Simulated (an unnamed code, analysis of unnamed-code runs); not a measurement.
# RbMgF3 (Pm-3m), nudged elastic band: V_Rb hop (4.1 Å) (q = −1), part 4 of 4

Aim: the barrier of one jump in RbMgF3 (Pm-3m) at charge −1: V_Rb hop (4.1 Å). The model is a cell of 40 host atoms with 1 Rb taken out; Rb is the atom that moves.

unnamed code; plane-wave PAW DFT, r2SCAN; nudged elastic band between two relaxed defect structures at fixed charge in a uniform background.

So far, barrier forward (eV): step 4 (nudged elastic band, charge −1) 3.11.

## 5. Single point at the top of the path, r2SCAN

A single point at the top of the band gives the levels near the gap and the populations there.

This step: plane-wave PAW DFT, r2SCAN; single point of a defect supercell on a structure of the r2SCAN path.

File qm1.top.probe/input.yaml:

```yaml
crystal:
  lattice:
    - [8.12006156, 0.0, 0.0]
    - [0.0, 8.12006156, 0.0]
    - [0.0, 0.0, 8.12006156]
  atoms:
    - { symbol: Rb, position: [-0.0002416, 0.0113981, -0.00011778] }
    - { symbol: Mg, position: [0.25860449, 0.25022342, 0.2586704] }
[... 9 atom lines left out ...]
    - { symbol: Mg, position: [0.23903213, 0.75021974, 0.23907619] }
[... 1 atom line left out ...]
    - { symbol: F, position: [0.25084027, 0.50385088, 0.25081375] }
[... 2 atom lines left out ...]
    - { symbol: Mg, position: [0.23908224, 0.7502188, 0.76069241] }
[... 1 atom line left out ...]
    - { symbol: F, position: [0.25077621, 0.50378693, 0.74908472] }
    - { symbol: F, position: [0.20267534, 0.75022847, 0.50001336] }
[... 5 atom lines left out ...]
    - { symbol: Rb, position: [0.49941781, -0.24977715, 0.49978433] }
[... 5 atom lines left out ...]
    - { symbol: Mg, position: [0.76048888, 0.7502167, 0.23920597] }
    - { symbol: F, position: [0.5001196, 0.75022762, 0.20303664] }
[... 2 atom lines left out ...]
    - { symbol: Mg, position: [0.76046035, 0.75021587, 0.76057883] }
    - { symbol: F, position: [0.50005382, 0.75022762, 0.79663391] }
    - { symbol: F, position: [0.74908868, 0.50362229, 0.74920749] }
    - { symbol: F, position: [0.79619322, 0.75022599, 0.49994705] }
total_charge: -1
basis:
  ecutwfc: 500
  xc_grid: 2
hamiltonian:
  xc: r2scan
kpoints:
  mp_grid: { grid: [1, 1, 1] }
scf:
  occupations: { method: fixed }
  max_iter: 100
output:
  forces: true
  eigenvalues: true
  eigenstates: { localisation: true }
  populations: true
  write_density: true
  write_potential: true
  volumetric_format: npy
  elf: true
checkpoint:
  write: "../qm1.top.probe.run"
  compress: false
  write_wavefunctions: false
  write_every: 100000
```

Command:

```bash
dft run input.yaml --threads 4 --pin off --max-ram 7536MiB --backend cpu --events-out ev --progress --plain --runs-dir out
```

Numbers of over 12 decimals in the logs are rounded to 6 here.

The program printed:

```text
[...]
Warning: the atoms were moved onto the symmetric positions of the space group found under crystal.symmetry.tolerance 1.0e-5 (fractional; [...]
[...]
Crystal: 39 atoms, lattice volume = 535.400 Å³
Basis set: ecut = 500 eV, 13613 PW (Γ), exchange–correlation on 120×120×120 points (8 copies of the dense FFT grid, shifted against one another)
Bands: 195, of which v1, the nominal top of the filled ones, is band 156 counted from 1 (155 counted from 0)
Symmetry: 2 space group operations
[...]
k-points: 1
[...]
SCF iter   1: F=—  HF=-57849.981961 eV  |F-HF|=—  |Δ(HF+E_count)|=         —  Δρ=5.94e-3  dr2=1.44e-1  dr2_τ=7.42e-1  ethr=1.77e-3  ⟨swp⟩=5.0  Hψ=674  notcnv=0  defer=37
[...]
SCF iter   9: F=-57850.884254 eV  HF=-57850.884254 eV  |F-HF|=1.44e-8  |Δ(HF+E_count)|=   1.66e-7  Δρ=1.89e-6  dr2=1.51e-8  dr2_τ=1.81e-9  ethr=3.21e-11  ⟨swp⟩=23.0  Hψ=1966  notcnv=0
[...]
[... 5 atoms left out ...]
  atom  26  Rb    -0.00090558     0.00000000     0.00389285
  [... 5 atoms left out ...]
  atom  32  Mg    -0.00135419     0.00000000    -0.00025469
  atom  33  F     -0.00442180     0.00000000     0.00339176
  [... 2 atoms left out ...]
  atom  36  Mg    -0.00059859     0.00000000    -0.00083972
  atom  37  F     -0.00311392     0.00000000    -0.00512834
  [... 1 atom left out ...]
  atom  39  F     -0.00048951     0.00000000    -0.00050723
  max |Σ_I F_I| component: 2.12e-3 eV/Å
--- Band table (eV) ---
[...]
--- Löwdin populations: 39 sites ---
  site symbol       q [e]
     0     Rb      8.1519
     1     Mg      8.3217
  [... 9 atoms left out ...]
    11     Mg      8.3302
  [... 1 atom left out ...]
    13      F      7.7939
  [... 2 atoms left out ...]
    16     Mg      8.3302
  [... 2 atoms left out ...]
    19      F      7.7927
  [... 5 atoms left out ...]
    25     Rb      8.0942
  [... 5 atoms left out ...]
    31     Mg      8.3302
    32      F      7.7927
  [... 2 atoms left out ...]
    35     Mg      8.3302
    36      F      7.7927
  [... 1 atom left out ...]
    38      F      7.7927
  spilling = 0.004350 (of n_electrons = 312.000000)
[key lines of the parts left out:]
SCF converged after 9 iterations
Free energy (F): -57850.884254 eV
Fermi energy:    2.189178 eV
```

The job ended after 13 s (4 threads of Arm Neoverse V1, shared host; peak memory 0.83 GiB).

Numbers from this step:

```yaml
free_energy: -57850.8843 eV
```

States next to the filling edge at the first k-point, on the run's own zero (eigenstates.tsv). The participation number counts the atoms that a state is spread over, of 39; bands count from 0.

```csv
spin,band,energy (eV),occupation,participation,largest share on,share
both,150,1.986,2.00,5.7,F20,0.29
both,151,2.046,2.00,19.7,F10,0.07
both,152,2.059,2.00,21.3,F4,0.06
both,153,2.079,2.00,13.9,F30,0.13
both,154,2.080,2.00,13.8,F28,0.13
both,155,2.189,2.00,7.7,F10,0.16
both,156,9.963,0.00,29.6,Rb26,0.10
both,157,12.058,0.00,17.5,Rb26,0.19
both,158,12.519,0.00,7.1,Rb26,0.33
both,159,12.625,0.00,23.6,Rb26,0.10
both,160,12.764,0.00,17.2,Rb1,0.12
```

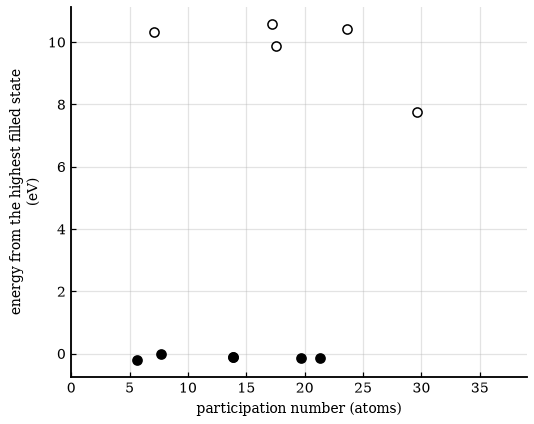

States next to the filling edge at the first k-point: energy against spread. Filled marks are occupied, open marks empty.

Under r2SCAN at the zone centre alone, the highest filled state is spread over 8 of 39 atoms, and the lowest empty one, 7.77 eV above it, is spread over 30 of 39 atoms.

Löwdin populations of the atoms near the centre, and their excess over far atoms of the same element, which can also hold differences between inequivalent host sites (the log counts sites from 0):

```csv
atom,distance from the centre (Å),electrons,excess
Rb26,0.01,8.094,-0.050
F39,2.41,7.793,-0.003
F37,2.41,7.793,-0.003
F33,2.41,7.793,-0.003
F20,2.41,7.793,-0.003
Mg36,2.99,8.330,0.008
Mg32,2.99,8.330,0.008
Mg17,2.99,8.330,0.008
```

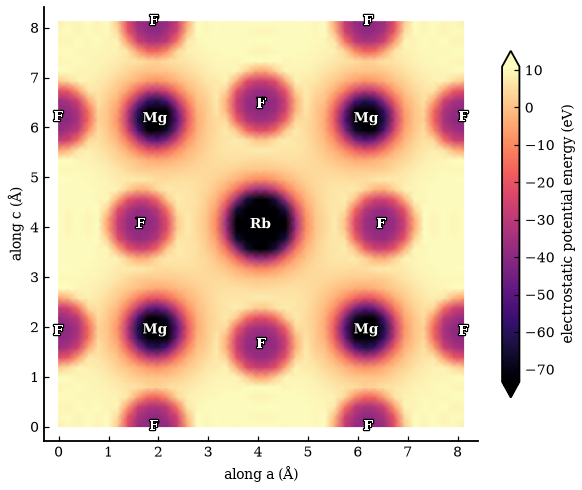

Electrostatic potential energy in the ac plane at fractional y = 0.750, through the centre, with atoms of Mg and F and Rb within 0.45 Å of it. With pseudopotentials it is smooth inside the atoms' cores, unlike the true potential.

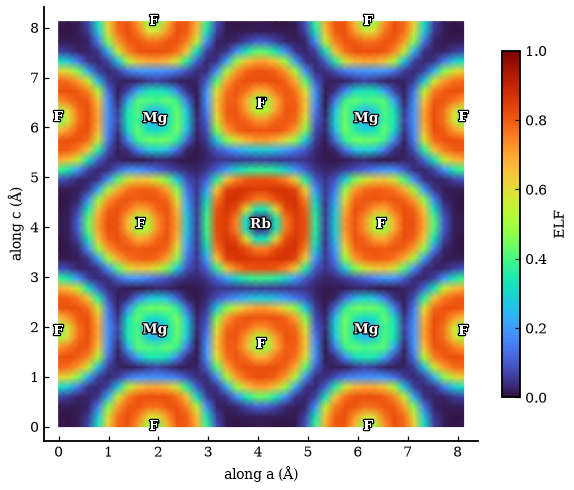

ELF in the ac plane at fractional y = 0.750, through the centre, with atoms of Mg and F and Rb within 0.45 Å of it. It is the smooth field of the valence electrons, not physical close to the nuclei.

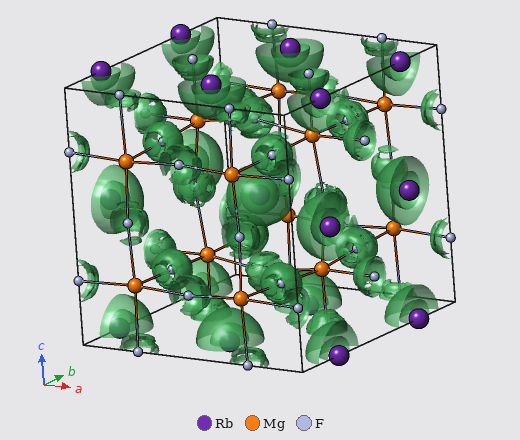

Surface of ELF = 0.81.

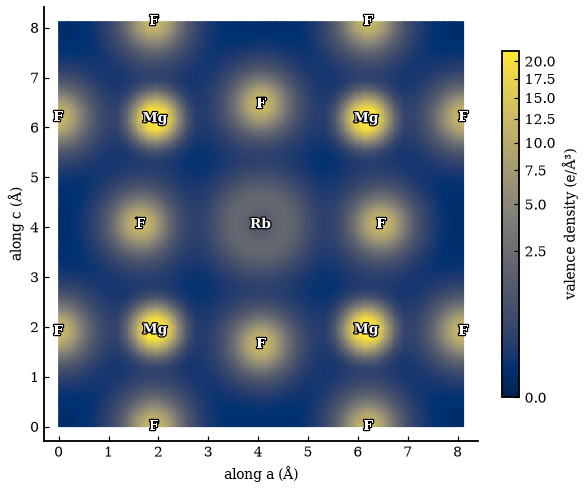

Valence density in the ac plane at fractional y = 0.750, through the centre, with atoms of Mg and F and Rb within 0.45 Å of it. It is the smooth field of the valence electrons, not physical close to the nuclei. The colour scale is stretched toward low values.

The distance between the highest filled and the lowest empty level goes from 8.15 eV at the start to 7.77 eV at the top.

## 6. Band with another choice: the other initial path

Another first guess tests whether the band finds the same path.

This step: plane-wave PAW DFT, r2SCAN; nudged elastic band between two relaxed defect structures at fixed charge in a uniform background.

File qm1.try0/input.yaml:

```yaml
crystal:
  lattice:
    - [8.12006156, 0.0, 0.0]
    - [0.0, 8.12006156, 0.0]
    - [0.0, 0.0, 8.12006156]
  atoms:
    - { symbol: Rb, position: [-0.00013959, -0.00031978, -8.206e-05] }
    - { symbol: Mg, position: [0.25349608, 0.25330702, 0.25354987] }
    - { symbol: F, position: [-0.000143, 0.24960351, 0.24983408] }
    - { symbol: F, position: [0.24978912, -0.00033539, 0.2498389] }
    - { symbol: F, position: [0.24978867, 0.24960847, -9.282e-05] }
    - { symbol: Rb, position: [-0.00015629, -0.00033752, 0.49991317] }
    - { symbol: Mg, position: [0.25350184, 0.25332052, 0.74626239] }
    - { symbol: F, position: [-0.00014898, 0.24959489, 0.7499875] }
    - { symbol: F, position: [0.24978864, -0.00033435, 0.74998694] }
    - { symbol: F, position: [0.24589929, 0.24571087, 0.49991049] }
    - { symbol: Rb, position: [-0.00015103, 0.49967271, -0.0001008] }
    - { symbol: Mg, position: [0.25351302, 0.74602227, 0.2535623] }
    - { symbol: F, position: [-0.00013803, 0.7497332, 0.24983496] }
    - { symbol: F, position: [0.24592131, 0.49966438, 0.24598992] }
    - { symbol: F, position: [0.2497972, 0.7497336, -8.556e-05] }
    - { symbol: Rb, position: [-0.00014355, 0.49967237, 0.49992177] }
    - { symbol: Mg, position: [0.25350231, 0.74603515, 0.74625973] }
    - { symbol: F, position: [-0.00014032, 0.74973427, 0.74999111] }
    - { symbol: F, position: [0.24591993, 0.49966798, 0.75384594] }
    - { symbol: F, position: [0.24591973, 0.75360932, 0.49991427] }
    - { symbol: Rb, position: [0.49986722, -0.00033853, -9.627e-05] }
    - { symbol: Mg, position: [0.74620768, 0.25330753, 0.25355235] }
    - { symbol: F, position: [0.49985149, 0.24572222, 0.24597882] }
    - { symbol: F, position: [0.7499362, -0.00033598, 0.24984989] }
    - { symbol: F, position: [0.74991367, 0.2495825, -9.611e-05] }
    - { symbol: Rb, position: [0.49987696, -0.00032351, 0.49990859] }
    - { symbol: Mg, position: [0.74620552, 0.25332022, 0.74625948] }
    - { symbol: F, position: [0.49984953, 0.24572498, 0.75383064] }
    - { symbol: F, position: [0.74993221, -0.00033737, 0.74996345] }
    - { symbol: F, position: [0.75379156, 0.24573676, 0.49990693] }
    - { symbol: Rb, position: [0.49985511, 0.49968303, -9.431e-05] }
    - { symbol: Mg, position: [0.7462254, 0.74601566, 0.25354719] }
    - { symbol: F, position: [0.49986436, 0.75360738, 0.2459895] }
    - { symbol: F, position: [0.75378816, 0.49966083, 0.24595169] }
    - { symbol: F, position: [0.74991991, 0.74975059, -9.86e-05] }
    - { symbol: Mg, position: [0.7462101, 0.74602242, 0.74625905] }
    - { symbol: F, position: [0.49985223, 0.75358411, 0.75382475] }
    - { symbol: F, position: [0.75378036, 0.49966767, 0.75383745] }
    - { symbol: F, position: [0.75379343, 0.75356691, 0.49989724] }
total_charge: -1
basis:
  ecutwfc: 500
  xc_grid: 2
hamiltonian:
  xc: r2scan
kpoints:
  mp_grid: { grid: [1, 1, 1] }
scf:
  occupations: { method: fixed }
  max_iter: 100
output:
  forces: true
neb:
  images: 5
  f_tol: 0.03
  climbing: true
  initial_path: linear
  max_iterations: 30
  order_check: false
  final_atoms:
    - { symbol: Rb, position: [-0.00015313, 0.00080245, -9.616e-05] }
    - { symbol: Mg, position: [0.25349994, 0.24714282, 0.25355022] }
[... 6 atom lines left out ...]
    - { symbol: F, position: [0.24590135, 0.00077682, 0.75385424] }
[... 2 atom lines left out ...]
    - { symbol: Mg, position: [0.25349303, 0.7544333, 0.25354855] }
[... 4 atom lines left out ...]
    - { symbol: Mg, position: [0.2534964, 0.75443505, 0.74626425] }
[... 2 atom lines left out ...]
    - { symbol: F, position: [0.24589569, 0.74684033, 0.49991075] }
[... 3 atom lines left out ...]
    - { symbol: F, position: [0.75378115, 0.00078341, 0.24597629] }
[... 1 atom line left out ...]
    - { symbol: Rb, position: [0.49985758, -0.4992014, 0.49991121] }
[... 2 atom lines left out ...]
    - { symbol: F, position: [0.75379006, 0.00078127, 0.75383494] }
[... 2 atom lines left out ...]
    - { symbol: Mg, position: [0.74621126, 0.75443234, 0.25354852] }
    - { symbol: F, position: [0.49985099, 0.746831, 0.24596136] }
[... 2 atom lines left out ...]
    - { symbol: Mg, position: [0.74621333, 0.75443245, 0.74626919] }
    - { symbol: F, position: [0.49985266, 0.74685255, 0.75384845] }
[... 1 atom line left out ...]
    - { symbol: F, position: [0.75380392, 0.74683045, 0.49990877] }
```

The program printed:

```text
[...]
parallel-image band execution: 4 concurrent image workers
NEB image 0
Crystal: 39 atoms, lattice volume = 535.400 Å³
Basis set: ecut = 500 eV, 13613 PW (Γ), exchange–correlation on 120×120×120 points (8 copies of the dense FFT grid, shifted against one another)
Bands: 195, of which v1, the nominal top of the filled ones, is band 156 counted from 1 (155 counted from 0)
Symmetry: 1 space group operations
k-points: 1
[...]
SCF iter   1: F=-57853.951046 eV  HF=-57853.125977 eV  |F-HF|=8.25e-1  |Δ(HF+E_count)|=         —  Δρ=5.88e-3  dr2=1.29e-1  dr2_τ=7.08e-1  ethr=1.77e-3  ⟨swp⟩=5.0  Hψ=614  notcnv=0  defer=37
[...]
SCF iter   9: F=-57853.989587 eV  HF=-57853.989587 eV  |F-HF|=2.43e-8  |Δ(HF+E_count)|=   3.86e-7  Δρ=2.24e-6  dr2=2.78e-8  dr2_τ=2.86e-9  ethr=3.21e-11  ⟨swp⟩=4.0  Hψ=629  notcnv=0
SCF 1 converged in 9 iterations: F = -57853.989587 eV  dr2 = 2.78e-8
[...]
NEB image 6
[...]
SCF 2 converged in 9 iterations: F = -57853.989499 eV  dr2 = 2.83e-8
[...]
NEB end point (image 0): max|allowed force component| = 1.562e-3 eV/Å (the criterion of neb.relax_end_points is 1.000e-2)
NEB end point (image 6): max|allowed force component| = 2.001e-3 eV/Å (the criterion of neb.relax_end_points is 1.000e-2)
NEB image 1
[...]
SCF 3 converged in 9 iterations: F = -57853.003041 eV  dr2 = 2.50e-8
NEB image 2
[...]
cell:  # Å, volume = 535.3995 Å³
    - [8.12006156, 0.0, 0.0]
    - [0.0, 8.12006156, 0.0]
    - [0.0, 0.0, 8.12006156]
  atoms:
    - { symbol: Rb, position: [-0.000147, 0.011376, -9.21843952520377e-5] }
    - { symbol: Mg, position: [0.258621, 0.250219, 0.258682] }
    - { symbol: F, position: [-0.000164, 0.250230, 0.249539] }
    - { symbol: F, position: [0.250948, -0.003265, 0.250999] }
    - { symbol: F, position: [0.249478, 0.250230, -0.000103] }
    - { symbol: Rb, position: [-0.000137, 0.009378, 0.499906] }
    - { symbol: Mg, position: [0.258624, 0.250220, 0.741107] }
    - { symbol: F, position: [-0.000165, 0.250231, 0.750258] }
    - { symbol: F, position: [0.250954, -0.003270, 0.748820] }
    - { symbol: F, position: [0.245012, 0.250228, 0.499896] }
    - { symbol: Rb, position: [-0.000147, 0.489098, -9.245574531417001e-5] }
    - { symbol: Mg, position: [0.239195, 0.750218, 0.239243] }
    - { symbol: F, position: [-0.000129, 0.750235, 0.235283] }
    - { symbol: F, position: [0.250942, 0.503700, 0.250995] }
[...]
- { symbol: Rb, position: [-0.000136, 0.491088, 0.499906] }
    - { symbol: Mg, position: [0.239192, 0.750218, 0.760592] }
[...]
- { symbol: Rb, position: [0.499851, 0.009378, -8.591106458180857e-5] }
    - { symbol: Mg, position: [0.741044, 0.250220, 0.258688] }
[...]
- { symbol: Rb, position: [0.499891, -0.249777, 0.499931] }
    - { symbol: Mg, position: [0.741040, 0.250220, 0.741101] }
[...]
- { symbol: Rb, position: [0.499850, 0.491088, -8.577164178024558e-5] }
    - { symbol: Mg, position: [0.760545, 0.750218, 0.239240] }
[...]
- { symbol: F, position: [0.764495, 0.750236, -8.114971002163409e-5] }
    - { symbol: Mg, position: [0.760547, 0.750218, 0.760597] }
    - { symbol: F, position: [0.499860, 0.750226, 0.796711] }
    - { symbol: F, position: [0.748761, 0.503714, 0.748813] }
    - { symbol: F, position: [0.796670, 0.750226, 0.499912] }
[key lines of the parts left out:]
SCF converged after 2 iterations
Free energy (F): -57850.884140 eV
Fermi energy:    2.187326 eV
```

The job ended after 4.9 min (4 threads; peak memory 2.4 GiB).

The change under test: the other initial path; step limits can differ too, as the input shows.

The path, image by image:

```csv
image,path (Å),energy (eV),"Rb26: x, y, z (Å)"
0,0.000,0.0000,"4.059, -0.003, 4.059"
1,0.743,0.6594,"4.059, -0.621, 4.059"
2,1.485,2.1610,"4.059, -1.300, 4.059"
3,2.228,3.1054,"4.059, -2.028, 4.059"
4,2.970,2.1613,"4.059, -2.756, 4.059"
5,3.713,0.6598,"4.059, -3.435, 4.059"
6,4.455,0.0001,"4.059, -4.054, 4.059"
```

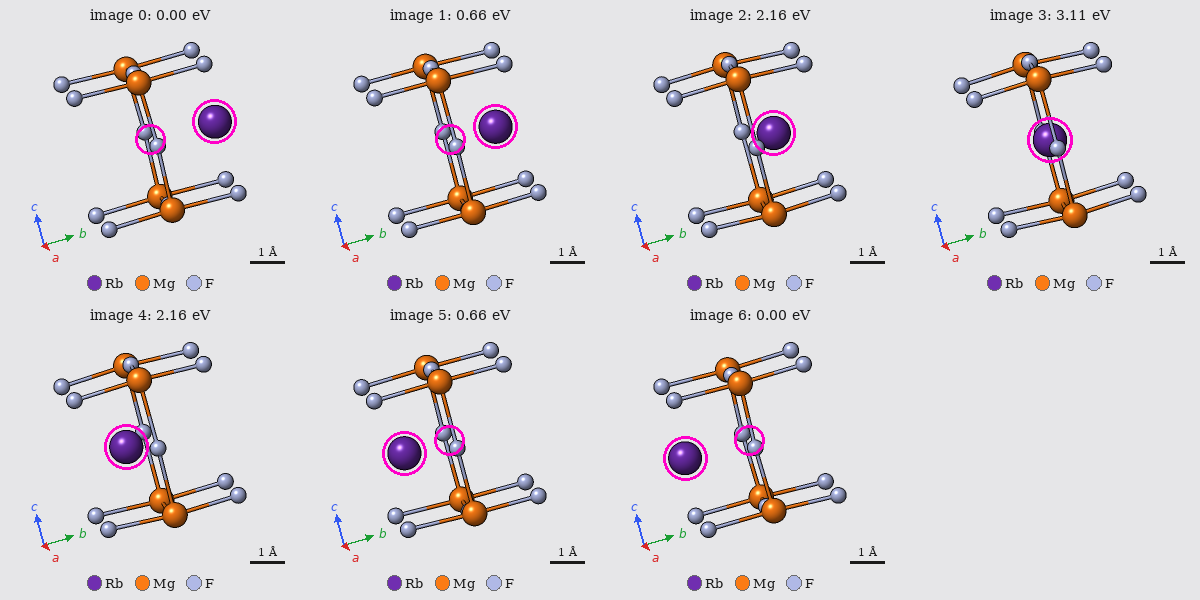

Images along the path; Rb26 is ringed. A ring with no atom in it marks the middle of the ideal hop.

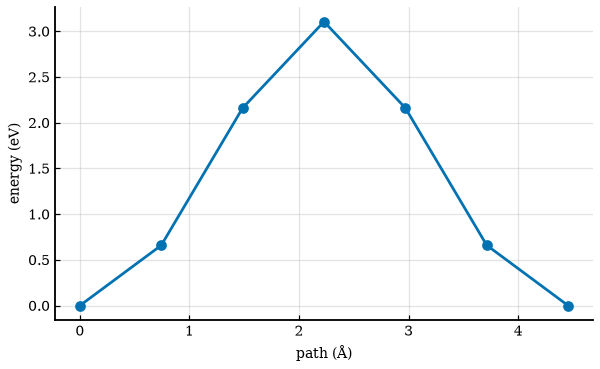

Energy along the path.

Read from the output:

```
free energy      : -57850.8841 eV
barrier forward  : 3.105 eV
barrier backward : 3.105 eV
end less start   : 8.80e-5 eV
hop length       : 4.051 Å
```

Track of the atom that was set to move:

```csv
image,x (Å),y (Å),z (Å),nearest neighbour,distance (Å)
0,4.059,-0.003,4.059,F,2.871
1,4.059,-0.621,4.059,F,2.636
2,4.059,-1.3,4.059,F,2.466
3,4.059,-2.028,4.059,F,2.41
4,4.059,-2.756,4.059,F,2.466
5,4.059,-3.435,4.059,F,2.636
6,4.059,-4.054,4.059,F,2.871
```

This gives 3.105 eV against the band's 3.105 eV, in 6 iterations against 6.

## 7. Outcome

```yaml
barrier_forward: 3.11 eV
barrier_backward: 3.11 eV
end_less_start: 0.00 eV
hop_length: 4.05 Å
band_iterations_as_the_log_counts_them: 6
```

**Reading.** The top of the band lies 3.11 eV above the start and 3.11 eV above the end, which are alike in energy and neighbours. With an assumed prefactor of 1e13 per second it gives one hop a second along this one path at about 1200 K; whether such hops link up through the crystal wasn't checked. At the top Rb26 stands 2.41 Å from its nearest F, 0.46 Å closer than at the start. The order of the top as a saddle was not checked for all atoms, so a bent path could be lower. No image-charge correction is applied; it largely cancels along a path if the charge stays localised alike. What this leaves open: sampling at the zone centre alone can move energies of charged and open-shell states by tenths of an eV or more in cells of this size; periodic copies of the defect are only 8.1 Å apart.

[Logs are printed without paths, hosts, clocks, repeated set-up lines and the standing remarks that a program may print on its own settings, such as how far it seeks lower states.]

[Hosts, paths, dates, database ids (printed as entryN), source tags and the programs' standing remarks are cut or masked in the printed files.]
